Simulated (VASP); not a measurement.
# Band structure of LaAs, by element

LaAs in the cubic space group Fm3̄m, a = 5.982 Å. Computed with PBEsol in VASP (11 × 11 × 11 k-points). The size of the dots shows how much of each state lies on each element, as shares of the weight projected on atoms.

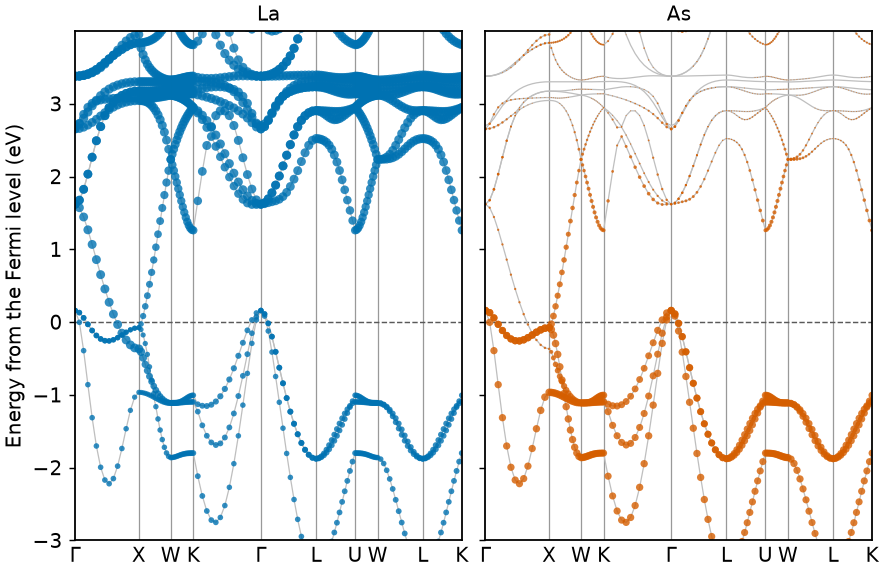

Within 0.3 eV of the Fermi level the states on these lines have 59 % of their weight on As and 41 % on La. Spin–orbit coupling isn't included.

Run time: 27 s on 2 MPI ranks of AMD EPYC 9R45 (Zen 5), shared host (VASP, SCF and bands, PBEsol, LaAs, 2 atoms, k-mesh 11×11×11, cutoff 400 eV).
